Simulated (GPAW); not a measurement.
# Se K ELNES/XANES of RbCo2Se2 (I4/mmm) from DFT, part 3 of 3

What does one-electron theory with a core hole give for the Se K edge of RbCo2Se2 (I4/mmm)?

GPAW 26.7.0; X-ray absorption from dipole matrix elements to empty bands, plane-wave PAW LDA.

So far. Step 4 (Spectrum with XCH, Se atom 2): Main maxima below 30 eV (height): 0.4 eV (0.75), 6.2 eV (1.80), 18.4 eV (1.10) and 27.4 eV (0.89). A K edge sees empty p states; the first features are Se p mixed into the empty d states of the Co neighbours, and the broad ones above probably into the cations' higher empty bands.

## Step 6: Spectrum with XCH, Se atom 2

A smaller cell brings the holes closer; here they are 3.9 Å apart.

Changed against the first core-hole run: supercell atoms from 10 to 5; the field's mesh follows (3×3×3 to 4×4×4).

The input, xas.py:

```python
import numpy as np
from ase import Atoms
from ase.parallel import parprint, paropen
from gpaw import GPAW, PW, FermiDirac, Mixer, MixerDif, setup_paths
from gpaw.test import gen
setup_paths.insert(0, '.')
gen('Se', name='fch1s', xcname='LDA', corehole=(1, 0, 1), write_xml=True)
from gpaw.mpi import world
world.barrier()

atoms = Atoms('RbSe2Co2',
    cell=[[0, -3.91743, 0],
     [-3.91743, 0, 0],
     [1.958715, -1.958715, -6.976112]],
    scaled_positions=[[0, 0, 0],
     [0.655915, 0.344085, 0.68817],
     [0.344085, 0.655915, 0.31183],
     [0.25, 0.25, 0.5],
     [0.75, 0.75, 0.5]],
    magmoms=[0.0, 0.0, 0.0, 3.0, -3.0],
    pbc=True)
atoms.calc = calc = GPAW(legacy_gpaw=True, mode=PW(430, force_complex_dtype=True), xc='LDA', setups={1: 'fch1s'},
    kpts={'size': (4, 4, 4), 'gamma': True}, occupations=FermiDirac(0.1),
    charge=-1, mixer=MixerDif(0.05, 8, 50), maxiter=150,
    convergence={'density': 0.0001, 'eigenstates': 1e-6}, txt='scf.txt')
energy = atoms.get_potential_energy() + calc.get_reference_energy()
ef = calc.get_fermi_level()
out = dict(energy=energy, fermi=ef, forces=atoms.get_forces().tolist(), magmoms=atoms.get_magnetic_moments().tolist())
parprint(f'all-electron energy {energy:.4f} eV, Fermi level {ef:.4f} eV')
ev = np.array([[calc.get_eigenvalues(k, s) for k in range(len(calc.get_ibz_k_points()))] for s in range(calc.get_number_of_spins())])
out['homo'], out['lumo'], out['counts'] = ev[ev < ef].max(), ev[ev > ef].min(), sorted(set((ev < ef).sum((0, 2)).tolist()))
out['filled'] = (ev[:, 0] < ef).sum(1).tolist()

from ase.units import Ha
from gpaw.xas import dipole_matrix_elements
nb = int(calc.get_number_of_electrons() / 2) + 77
top, nb = nb, nb + 8 + nb // 12
nscf = calc.fixed_density(kpts={'size': (5, 5, 5), 'gamma': True}, nbands=nb,
    convergence={'bands': top, 'eigenstates': 5e-3}, maxiter=60, txt='nscf.txt')
cell = atoms.cell.array
ops = [cell.T @ U.T @ np.linalg.inv(cell.T) for U in nscf.wfs.kd.symmetry.op_scc]
E = np.arange(-6, 34, 0.1)
fwhm = np.interp(E, [4, 25], [2.33, 3.5])
Y, X, zero, highest = 0, 0, 1e9, 1e9
for spin in range(nscf.get_number_of_spins()):
    wfs = nscf.wfs
    mine = wfs.bd.get_slice()  # this rank's bands
    A = dipole_matrix_elements(wfs.setups[1])
    eps = np.zeros((wfs.kd.nibzkpts, nb))
    d = np.zeros((3, A.shape[1], wfs.kd.nibzkpts, nb), complex)
    for kpt in wfs.kpt_u:
        if kpt.s == spin and 1 in kpt.P_ani:
            eps[kpt.k, mine] = kpt.eps_n * Ha
            d[:, :, kpt.k, mine] = (kpt.weight * wfs.nspins / 2) ** 0.5 * np.inner(A, kpt.P_ani[1])
    world.sum(eps)
    world.sum(d)
    T = np.einsum('amkn,bmkn->abkn', d, d.conj()).real
    T = sum(np.einsum('ai,ijkn,bj->abkn', R, T, R) for R in ops) / len(ops)
    empty = eps > ef
    zero, highest = min(zero, eps[empty].min()), min(highest, eps[:, top - 1].min())
    lines = [(eps, T, empty)] if spin == 0 else lines + [(eps, T, empty)]
for eps, T, empty in lines:
    f = np.einsum('aakn->akn', T).reshape(3, -1)
    x = eps.ravel() - zero
    w = np.interp(x, E, fwhm) / 2.35482
    g = np.exp(-0.5 * ((E[:, None] - x) / w) ** 2) / (w * (2 * np.pi) ** 0.5)
    Y = Y + (f * empty.ravel()) @ g.T
    X = X + (f * ~empty.ravel()) @ g.T
out.update(E=E.round(2).tolist(), xas=Y.tolist(), xes=X.tolist(), zero=zero, valid=highest - zero, nk=len(eps), nb=nb)
for i in range(0, len(E), 10):
    parprint(f'{E[i]:7.2f}', *(f'{v:10.3e}' for v in Y[:, i]))
import json
with paropen('out.json', 'w') as f:
    json.dump(out, f)
```

The run is started by

```sh
$ OMP_NUM_THREADS=1 mpirun -n 4 gpaw python xas.py
```

Numbers of over 12 decimals in the logs are rounded to 6 here.

The log of the run:

```text
Input parameters:
  charge: -1
  convergence: {density: 0.0001,
                eigenstates: 1e-06}
  kpts: {gamma: True,
         size: (4, 4, 4)}
  maxiter: 150
  mixer: {backend: pulay,
          beta: 0.05,
          method: difference,
          nmaxold: 8,
          weight: 50}
  mode: {ecut: 430.0,
         force_complex_dtype: True,
         name: pw}
  occupations: {fixmagmom: False,
[...]
warnings.warn(
<dir> UserWarning: Using symmetrized grid: (36,36,36).

  warnings.warn('Using symmetrized grid: ({},{},{}).\n'.format(*N_c))
all-electron energy -276110.9840 eV, Fermi level 6.9761 eV
  -6.00  4.869e-16  4.931e-16  4.105e-16
  -5.00  1.465e-13  1.481e-13  1.273e-13
  -4.00  1.615e-11  1.629e-11  1.428e-11
  -3.00  6.565e-10  6.612e-10  5.809e-10
[...]
32.00  1.480e-07  1.480e-07  1.766e-07
  33.00  1.623e-07  1.623e-07  1.890e-07
[key lines of the parts left out:]
Converged after 48 iterations.
Dipole moment: (0.073194, -0.072778, -0.157931) |e|*Ang
Free energy:    -74.675028
Fermi level: 6.97613
```

It took 2.2 min on 4 MPI ranks of Intel Xeon Platinum 8488C (Sapphire Rapids), shared host; peak memory 0.56 GiB.

These settings depart from the first run's and aren't meant as converged.

Against the first run the r.m.s. difference is 6 %. The highest intensity below 24 eV stays at 6.2 eV.

```
E (eV)  first run  this run
  -2.0       0.05      0.05
  -0.5       0.52      0.47
   1.0       0.69      0.63
   2.5       0.60      0.67
   4.0       1.11      1.22
   5.5       1.70      1.75
   7.0       1.73      1.70
   8.5       1.23      1.12
  10.0       0.84      0.77
  11.5       0.67      0.60
  13.0       0.62      0.64
  14.5       0.77      0.87
  16.0       0.93      0.94
  17.5       1.07      1.01
  19.0       1.08      1.10
  20.5       0.95      1.00
  22.0       0.83      0.81
  23.5       0.81      0.76
  25.0       0.83      0.79
  26.5       0.88      0.88
  28.0       0.89      0.92
  29.5       0.85      0.86
  31.0       0.84      0.81
```

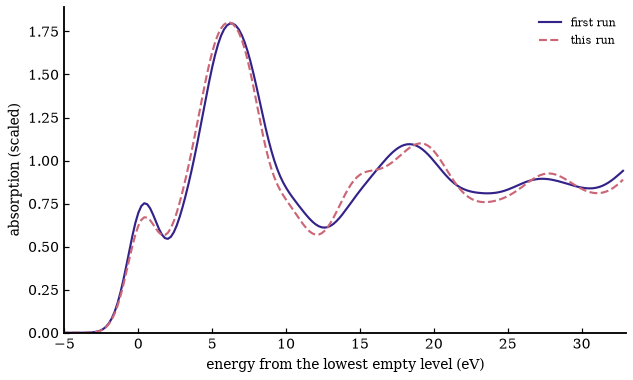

This run beside the first core-hole run.

## Step 7: Runs not followed above

These runs aren't followed: redraws of a spectrum that repeat one shown, runs with a planted fault or a state judged unsound, or a program's part that gave no sound spectrum.

| program | step | status | elapsed |
| --- | --- | --- | --- |
| GPAW | spectrum with XCH | converged | 4 min |

## Step 8: Results

```json
{
 "absorber and edge": "Se K, atom 2 of the ground-state input (counted from 1)",
 "surroundings": "4 Co at 2.36 Å (4-fold, site symmetry 4mm)",
 "highest intensity below 24 eV": "6.2 eV above the zero, height 1.80"
}
```

What this shows: The Se K edge of atom 2, with 4 Co at 2.36 Å (4-fold, site symmetry 4mm), has its highest intensity of the first 24 eV at 6.2 eV above the zero, 1.8 times the mean level of the first 20 eV (Gaussian full width 2.33 eV up to 4 eV, rising linearly to 3.5 eV at 25 eV). A cell with holes 3.9 Å apart changes the curve by 6 % r.m.s. (5 % after the best shift). At the Se K edge of atom 2 polarisation matters most near 0.6 eV, where the curves differ by 0.3 on this scale. 1 further run of this session is left out of this account as redundant. The hole lies in one spin channel, while the script sums the empty states of both and takes the lower zero; where the two channels are split, this blurs and shifts the curve. The script folds with a Gaussian, whereas the core hole's own line is a Lorentzian, so the onset is too steep and the first peak too high. The unit cell's mesh shows no gap over 0.35 eV. That is right for a metallic compound; for a small-gap or correlated insulator it would be the fault of the functional or of the assumed magnetic order, and the hole would be screened too well. The starting moments shrank to 0.00 μB or less, so this is hardly a magnetic state. The holes are only 5.5 Å apart, so the shape is probably not converged with cell size; no larger cell was run here. The mesh is coarse (0.38 Å⁻¹ between points), so small maxima may be mesh ripples. Lifetime broadening is put in by hand, and intensities beyond about 20 eV depend on it and on the partial waves. The structure is a computed Materials Project entry and may be a hypothetical form.

[Banner, clock and machine lines of the logs are left out without a mark of their own.]

[Logs are printed without paths, hosts, clocks, repeated set-up lines and the standing remarks that a program may print on its own settings, such as how far it seeks lower states.]

[Hosts, paths, dates, database ids (printed as entryN), source tags and the programs' standing remarks are cut or masked in the printed files.]

[Lists of maxima count a maximum above −3 eV only where it reaches 4 % of the highest in the window and stands out from its surroundings by 2 % of it (1.5 % where it reaches 55 %); shoulders and weaker maxima are passed over, and of the rest the first, up to two pre-edge ones and the few strongest are named.]
